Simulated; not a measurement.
# How much light does one layer of GeSe₂ absorb?

A sheet of GeSe₂, a = 3.716 Å in the plane. Its cell was built from a single layer of GeS₂, with all S replaced by Se. The program computed the response with PBEsol, for independent particles, on a mesh of 14 × 14 × 1 k-points, with Gaussian lines of 0.17 eV full width. The curve is for a free sheet in a vacuum, with light falling on it at a right angle.

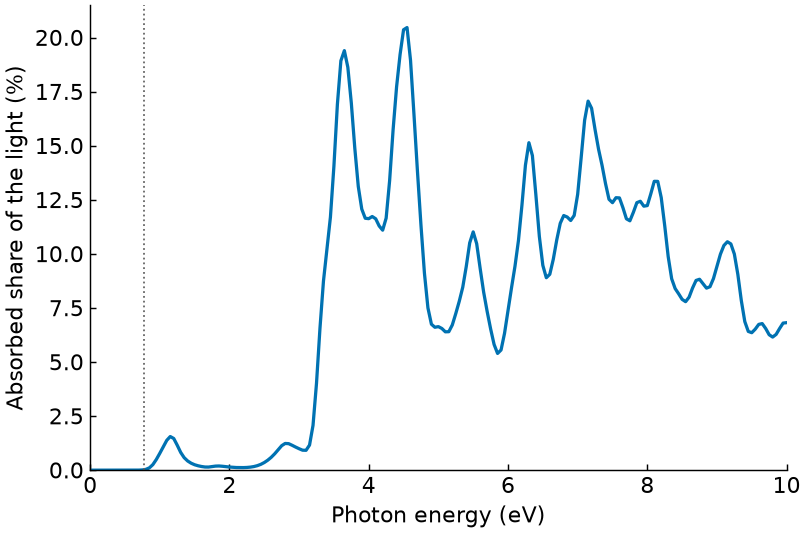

The dotted line marks the smallest vertical gap on the mesh, 0.77 eV. In the range drawn absorption is strongest at 4.5 eV, where the sheet takes up 20.5 % of the light. The first maximum lies at 1.2 eV with 1.6 %. At 2 eV it absorbs 0.1 %.

The attraction between electron and hole, which binds excitons especially strongly in sheets, is left out. Local fields are left out too. The smallest gap of all, 0.54 eV on the mesh, is indirect; the weak absorption that sets in there needs phonons and is missing here. PBEsol as a rule gives too small a gap, which the missing attraction, strong in sheets, offsets in part. Whether the sheet is stable in this form isn't tested.

Cost of the run (SCF and optical response, PBEsol, GeSe2, 3 atoms, k-mesh 7×7×1, cutoff 420 eV, dense mesh 14×14×1): 11 s of wall time on 4 threads of AMD EPYC 9R45 (Zen 5), shared host.
